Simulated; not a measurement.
# TePb (Fm-3m): energy less the reference against volume, fitted and tested on a withheld row

System: TePb (Fm-3m), 1 Te and 1 Pb in the cell. From the study “TePb (Fm-3m): zone-centre modes under pressure”.

Method: DFT LDA, scalar-relativistic, plane waves, PAW; PAW set soft_1. Settings shared by all rows: cutoff 420 eV. Spin-orbit coupling is left out, which can matter for the heavy elements here. The PAW files were made for PBE; the program adapts parts of them to the functional of the run, but their partial waves stay those of PBE, an approximation that was not tested in this session.

Each row is one cell with its response, relaxed at fixed volume as far as symmetry leaves anything free; energies are extrapolated to zero smearing, and E0 is that at rest; shape and atoms are relaxed in each cell where symmetry leaves them free.

The table, with one value held back:

```tsv
volume (Å³/atom)	energy less the reference (meV/atom)
29.219	59.88
29.868	36.81
30.518	19.90
31.167	8.51
31.816	2.05
32.141	0.50
32.466	0.00
33.115	1.90
33.764	?
34.414	15.96
```

In doubt: the program warns that the response may not be converged on this k-mesh (in some of the runs), which bears on the force constants and all frequencies.

**Question.** What energy less the reference should the row at volume = 33.764 Å³/atom hold? Fit a suitable law to the other rows.

**Law.** Energy against volume follows the Birch–Murnaghan form, which is a polynomial in the Eulerian strain: third order, a cubic in t = (V/32.141)^(−2/3) − 1. In symbols, E = c0 + c1 t + c2 t² + c3 t³, with energy less the reference in meV/atom.

**Fit.** Least squares on 9 rows gives c0 = 0.50184, c1 = 150.723, c2 = 11308.3 and c3 = 2895.51.

```tsv
volume (Å³/atom)	t	computed	fit	computed − fit
29.219	0.065604	59.88	59.878	0.002
29.868	0.050112	36.81	36.816	-0.006
30.518	0.035147	19.90	19.895	0.005
31.167	0.020727	8.51	8.510	0.000
31.816	0.0067984	2.05	2.050	0.000
32.141	0	0.50	0.502	-0.002
32.466	-0.0066848	0.00	-0.001	0.001
33.115	-0.019706	1.90	1.901	-0.001
34.414	-0.044532	15.96	15.960	0.000
```

The slope vanishes at t = -0.006681, so the minimum lies at V = 32.141 × (1 + t)^(−3/2) = 32.47 Å³/atom. There B = V d²E/dV² = (4/9)(1 + t)² (d²E/dt²) / V = 48.7 GPa.

**Prediction.** At volume = 33.764 Å³/atom, t = -0.032308, so the law predicts 7.339 meV/atom. The computed value is 7.35 meV/atom, 0.011 above the prediction. The row lies between fitted rows, so this is an interpolation. The miss is 3.9 times the rms residual of the fit, 0.003.

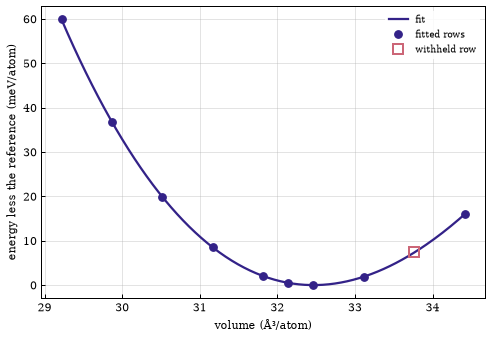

The rows, the fitted law and the withheld row.

Wall times in the study that this comes from, which may hold more runs than are used here (LDA, TePb, 2 atoms, cutoff 420 eV), all on 4 threads of Arm Neoverse V1, shared host:

| run | k-mesh | runs | wall time |
| --- | --- | --- | --- |
| cell relaxation | 8×8×8 | 1 | 3.1 s |
| cell relaxation | 10×10×10 | 1 | 3.3 s |
| cell relaxation | 20×20×20 | 1 | 11 s |
| DFPT phonons and Raman tensors | 20×20×20 | 1 | 19 min |
| SCF | 20×20×20 | 9 | 4 to 5.9 s each |
| DFPT phonons | 20×20×20 | 9 | 3.2 to 3.8 min each |

[Logs are printed without paths, hosts, clocks, repeated set-up lines and the standing remarks that a program may print on its own settings, such as how far it seeks lower states.]

[Hosts, paths, dates, database ids (printed as entryN), source tags and the programs' standing remarks are cut or masked in the printed files.]
